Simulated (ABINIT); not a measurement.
# K: Eliashberg function

K (space group Im3̄m, No. 229), a = 5.050 Å. Computed with LDA in ABINIT: phonons by linear response on 4 × 4 × 4 wavevectors, at the computed lattice constants.

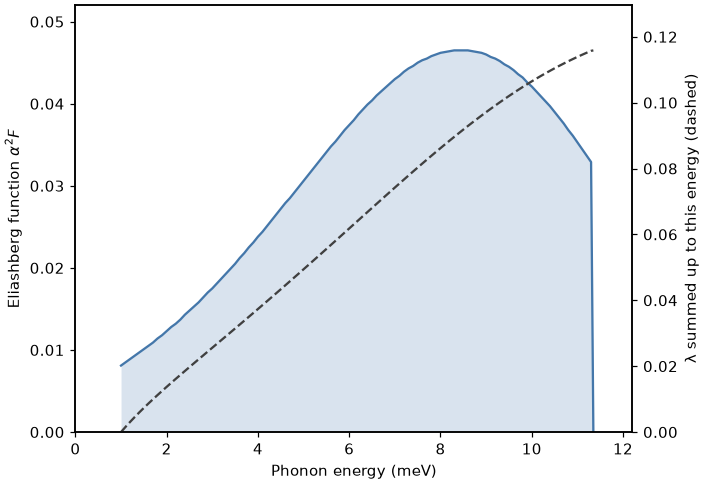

α²F counts the phonons at each energy, weighted by how strongly they scatter electrons at the Fermi level; λ is twice the integral of α²F(ω)/ω. The dashed line ends at λ = 0.12. Phonons under 5.7 meV supply half of it. The logarithmic mean of the phonon energies, weighted by the coupling, is 4.8 meV.

Wall times in the study that this comes from, which may hold more runs than are used here (ABINIT, LDA, K, 1 atom, cutoff 32 Ha), all on 4 MPI ranks of Intel Xeon Platinum 8375C at 2.90GHz (Ice Lake), shared host:

| run | k-mesh | q-mesh | wall time |
| --- | --- | --- | --- |
| single point | 8×8×8 | – | 11 s |
| phonons by linear response | 8×8×8 | 4×4×4 | 24 min |
| electron-phonon coupling | 16×16×16 | 4×4×4 | 70 s |

Each time is that of one step. Some steps read the files of earlier runs, which need not all be listed here.
